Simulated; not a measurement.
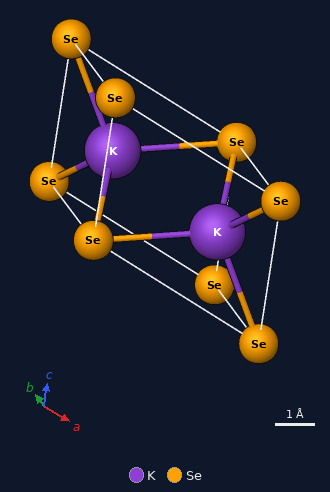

**Figure 1.** The structure as given in the input (ball-and-stick view of the reduced cell, seen slightly off an axis). An atom can appear more than once, as a periodic image.

## Single-point calculation of K2Se

- system: K2Se (3 atoms in the cell)
- method: DFT, PBEsol, PAW with the program's default frozen-core files, scalar-relativistic; levels at fixed fractional wave vectors of a strained or displaced cell, no spin polarisation

The structure derives from an entry of the Crystallography Open Database. It belongs to a series of runs on one base structure; here: z stretched by +0.5 %, x and y held, PAW files.

**Output**
```
Engine: dft, x86_64-unknown-linux-gnu
Pseudopotentials: kind: paw
Pseudopotential: K, paw, valence charge 9, recommended cutoff 420 eV (normal), K.paw
Pseudopotential: Se, paw, valence charge 16, recommended cutoff 420 eV (normal), Se.paw
Functional definition: PBEsol
  exchange = pbesol_x
  correlation = pbesol_c
Crystal: 3 atoms, lattice volume = 110.715 Å³
Basis set: ecut = 420 eV, 2109 PW (Γ), exchange–correlation on 80×80×72 points (8 copies of the dense FFT grid, shifted against one another)
Bands: 21, of which v1, the nominal top of the filled ones, is band 17 counted from 1 (16 counted from 0)
Symmetry: 16 space group operations
Space group: I4/mmm (ITA 139), of the structure as read, at distance tolerance 4.8e-5 Å
k-points: 30 of 216
Non-local potential: K, projectors of the file, l = 0: 3, l = 1: 2, l = 2: 2
Non-local potential: Se, projectors of the file, l = 0: 2, l = 1: 2, l = 2: 3, l = 3: 1
PAW form: soft (Blöchl's): semilocal exchange-correlation on the pseudo side does not see the compensation charge
PAW frozen core: K, regenerated for the run's functional, and the local potential with it (the file was generated under x = pbe(κ = 0.804, μ = 0.2195149727645171), c = pbe(β = 0.06672455060314922))
PAW frozen core: Se, regenerated for the run's functional, and the local potential with it (the file was generated under x = pbe(κ = 0.804, μ = 0.2195149727645171), c = pbe(β = 0.06672455060314922))
PAW one-centre angular grid: K, 110 points (default); XC on 64 Gauss nodes
PAW one-centre angular grid: Se, 590 points (default); XC on 64 Gauss nodes
Initial density: superposition of atomic densities (neutral atoms: chi_scale 0, normalization atom), corrected by the library's trained network
Initial wavefunctions: pseudopotential atomic-orbital guess
Functional: x = pbesol(κ = 0.804, μ = 0.12345679012345678), c = pbesol(β = 0.046)
SCF iter   1: F=—  HF=-8459.533497 eV  |F-HF|=—  |Δ(HF+E_count)|=         —  Δρ=1.99e-3  dr2=3.95e-3  ethr=1.77e-3  ⟨swp⟩=4.8  Hψ=2500  notcnv=0  defer=52
preconditioner: auto → none  [insulator: Δε(μ)=2.095 eV  Ē_g=13.793 eV  n_scr=14 (ndim 8)  ℏωp=15.8 eV  f_vac=0.190  ε∞_Penn≈2.3]
SCF iter   2: F=—  HF=-8459.531154 eV  |F-HF|=—  |Δ(HF+E_count)|=   2.34e-3  Δρ=7.42e-4  dr2=2.55e-4  ethr=1.16e-5  ⟨swp⟩=2.1  Hψ=1285  notcnv=0  defer=60
SCF iter   3: F=—  HF=-8459.531207 eV  |F-HF|=—  |Δ(HF+E_count)|=   5.33e-5  Δρ=2.58e-4  dr2=4.07e-5  ethr=7.49e-7  ⟨swp⟩=3.0  Hψ=1125  notcnv=0  defer=60
SCF iter   4: F=—  HF=-8459.531229 eV  |F-HF|=—  |Δ(HF+E_count)|=   2.12e-5  Δρ=7.34e-5  dr2=7.43e-6  ethr=1.20e-7  ⟨swp⟩=3.0  Hψ=1039  notcnv=0  defer=45
SCF iter   5: F=—  HF=-8459.531226 eV  |F-HF|=—  |Δ(HF+E_count)|=   2.81e-6  Δρ=9.71e-6  dr2=1.35e-7  ethr=2.19e-8  ⟨swp⟩=3.0  Hψ=1140  notcnv=0  defer=2
SCF iter   6: F=—  HF=-8459.531227 eV  |F-HF|=—  |Δ(HF+E_count)|=   1.26e-6  Δρ=3.99e-6  dr2=1.35e-8  ethr=3.97e-10  ⟨swp⟩=2.0  Hψ=730  notcnv=0
SCF iter   7: F=—  HF=-8459.531227 eV  |F-HF|=—  |Δ(HF+E_count)|=   5.55e-8  Δρ=3.05e-7  dr2=1.76e-10  ethr=3.97e-11  ⟨swp⟩=2.2  Hψ=948  notcnv=0
SCF iter   8: F=-8459.531227 eV  HF=-8459.531227 eV  |F-HF|=0.00e0  |Δ(HF+E_count)|=  6.84e-10  Δρ=7.00e-8  dr2=3.39e-12  ethr=1.00e-12  ⟨swp⟩=7.0  Hψ=2809  notcnv=0
SCF 1 converged in 8 iterations: F = -8459.531227 eV  dr2 = 3.39e-12
  greatest PAW one-centre occupation: 1.000 electrons in one spin orbital (limit 2), on the Se atom at site 2 (counted from 0), in its partial waves of l = 2
```

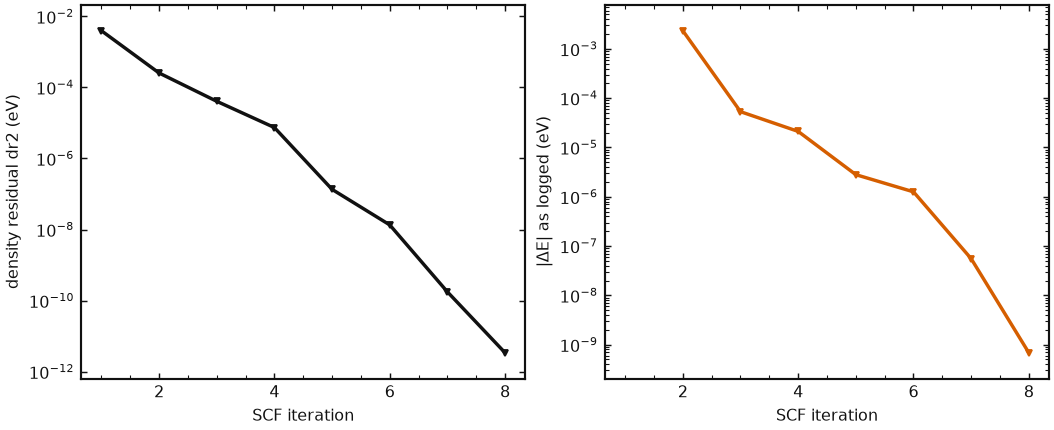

**Figure 2.** Convergence of the self-consistent field: density residual dr2 and size of the energy change against the SCF iteration. The residual falls at every step.

```
NSCF: frozen V_eff on 8 k-points
SCF converged after 8 iterations
Free energy (F): -8459.531227 eV
Harris-Foulkes:  -8459.531227 eV  (|F-HF|=0.00e0)
Internal energy: -8459.531227 eV  (E = F + TS)
E sigma→0 (E₀):  -8459.531227 eV
Fermi energy:    2.851561 eV
--- Per-component energies (eV) ---
  E_band       = -642.009925
  E_kinetic    = 627.366587
  E_local      = -4256.915693  (includes V_loc(G=0)·N_el)
  E_nonlocal   = -565.787685
  E_hartree    = 1910.264065
  E_xc         = -371.029388
  E_vxc        = -426.445979  (∫ρ·V_xc dr)
  E_paw        = -3391.352138  (= ΣΔE_a)
  E_vpaw       = 159.245298  (= ΣTr[D̂ρ^β])
  E_aug_tail   = -0.000579  (compensation charges beyond the density's cutoff)
  E_ewald      = -2413.300617
  E_core_change = 1.224221  (= ΣΔE_core)
  E_smearing   = -0.000000  (= −TS)
  E_closure    = 0.000000  (closes the sum)
  Σ components = -8459.531227   (vs F -8459.531227, Δ=0.00e0)
--- Forces (eV/Å), atoms counted from 1 ---
  atom   1  K      0.00000000     0.00000000     0.00000000
  atom   2  K     -0.00000000     0.00000000     0.00000000
  atom   3  Se    -0.00000000     0.00000000     0.00000000
  max |Σ_I F_I| component: 1.58e-30 eV/Å
--- Stress (GPa, compression-positive) ---
       -0.042982       0.000000       0.000000
        0.000000      -0.042982       0.000000
        0.000000       0.000000      -0.143569
  P = ⅓ Tr σ = -0.0765 GPa (-0.765 kbar)
--- Band table (eV; the first three rows and the last of 30) ---
  k-point 0: bands = ["-42.0387", "-42.0387", "-42.0385", "-42.0371", "-42.0368", "-26.2656", "-26.2044", "-9.9210", "-9.9210", "-9.9111", "-9.7256", "-9.7230", "-9.7230", "-7.2043", "2.6888", "2.6944", "2.6944", "4.9477", "8.1240", "8.1444", "10.1834"]
  k-point 1: bands = ["-42.0387", "-42.0387", "-42.0385", "-42.0371", "-42.0368", "-26.2613", "-26.2083", "-9.9150", "-9.9094", "-9.9018", "-9.7623", "-9.7389", "-9.7378", "-7.1547", "2.4752", "2.7182", "2.7230", "5.5233", "8.1428", "8.1636", "9.5814"]
  k-point 2: bands = ["-42.0387", "-42.0387", "-42.0385", "-42.0371", "-42.0368", "-26.2497", "-26.2191", "-9.9149", "-9.8764", "-9.8718", "-9.8245", "-9.7770", "-9.7767", "-7.0616", "2.2301", "2.7734", "2.7805", "6.5574", "8.2532", "8.2758", "8.4623"]
  k-point 29: bands = ["-42.0387", "-42.0387", "-42.0385", "-42.0371", "-42.0368", "-26.2449", "-26.2230", "-10.0990", "-9.9707", "-9.9707", "-9.6933", "-9.6933", "-9.6686", "-6.9728", "2.0447", "2.8516", "2.8516", "6.1307", "7.7952", "9.2267", "9.4256"]
```

The run was set up as follows.

**The input**
```yaml
crystal:
  lattice:
    - [0.0, 3.80484676049, 3.82387099429]
    - [3.80484676049, 0.0, 3.82387099429]
    - [3.80484676049, 3.80484676049, 0.0]
  atoms:
    - { symbol: K, position: [0.25, 0.25, 0.25] }
    - { symbol: K, position: [0.75, 0.75, 0.75] }
    - { symbol: Se, position: [0.0, 0.0, 0.0] }
kpoints:
  mp_grid: { grid: [6, 6, 6] }
scf:
  occupations: { method: fixed }
  convergence: { dr2_threshold: 1.0e-10 }
hamiltonian:
  xc: pbesol
  pseudopotentials: { kind: paw }
output:
  forces: true
  stress: true
  eigenstates:
    kpoints:
      - [0.0, 0.0, 0.0]
      - [0.0, -0.5, -0.5]
      - [-0.5, 0.0, -0.5]
      - [-0.5, -0.5, 0.0]
      - [-0.5, 0.0, 0.0]
      - [0.0, -0.5, 0.0]
      - [0.0, 0.0, -0.5]
      - [-0.5, -0.5, -0.5]
  eigenvalues: true
```

Command:
```bash
dft run input.yaml --threads 2 --pin off --max-ram 6144MiB --backend cpu --events-out ev --progress --plain --runs-dir out
```

**Results in brief**

```json
{"quantity": "outcome", "value": "converged"}
{"quantity": "space group (tolerance 0.01 Å)", "value": "I4/mmm (139)"}
{"quantity": "electrons treated", "value": "34"}
{"quantity": "free energy", "value": "−8459.5312 eV"}
{"quantity": "Fermi energy", "value": "2.852 eV"}
{"quantity": "gap on the k-point mesh", "value": "2.10 eV"}
{"quantity": "pressure", "value": "−0.08 GPa"}
{"quantity": "largest force (length of the vector)", "value": "under 0.001 eV/Å"}
{"quantity": "hardware", "value": "2 threads of Intel Xeon @ 2.90GHz (Ice Lake), 16 GiB of memory available, shared host"}
{"quantity": "wall time", "value": "4.5 s (CPU time 7.7 s)"}
{"quantity": "peak memory", "value": "0.44 GiB"}
```
